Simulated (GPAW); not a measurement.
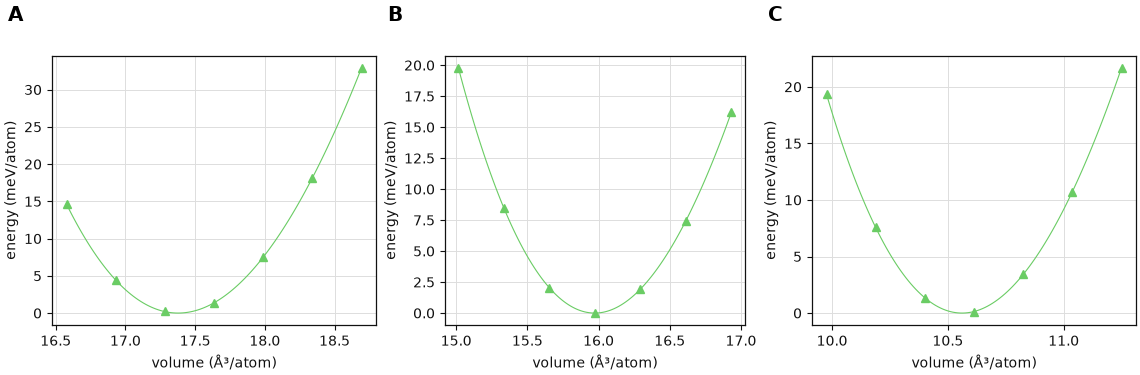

Each panel shows the energy against volume for one of these solids: CaC₂, I4/mmm (No. 139); NaTiO₂, R-3m (No. 166); Ti, P6_3/mmc (No. 194).

Computed with GPAW 26.7.0: PAW DFT in plane waves, on a grid or in atomic orbitals, no spin polarisation; energies at scaled volumes of the given cell, shape and fractions fixed, counted from the fit's minimum, third-order Birch-Murnaghan fit. Level: r2SCAN.

**Which panel belongs to which solid?**

A is Ti (energy from 0.22 meV/atom to 32.93 meV/atom, V0 17.38 Å³/atom, B0 118 GPa); B is CaC₂ (energy from 0.00 meV/atom to 19.79 meV/atom, V0 15.97 Å³/atom, B0 99.5 GPa); C is NaTiO₂ (energy from 0.12 meV/atom to 21.65 meV/atom, V0 10.56 Å³/atom, B0 173 GPa).

For CaC₂, limits of the calculation: the fit and the printed pressures don't fully agree, or the minimum lies near the end of the range; shape and atomic fractions are frozen while scaling, which makes layered, chain and framework solids too stiff.

For NaTiO₂, limits of the calculation: the fit and the printed pressures don't fully agree, or the minimum lies near the end of the range; shape and atomic fractions are frozen while scaling, which makes layered, chain and framework solids too stiff.

For Ti, limits of the calculation: the fit and the printed pressures don't fully agree, or the minimum lies near the end of the range; shape and atomic fractions are frozen while scaling, which makes layered, chain and framework solids too stiff.

Time and hardware: 3 timed runs behind this (r2SCAN equation of state; inputs of 2 to 4 atoms) took 2.7 to 21 min of wall time each, on 1 to 4 threads or MPI ranks of AMD EPYC 7R43 (Zen 3) or Arm Neoverse V2. The hosts were shared with other jobs.
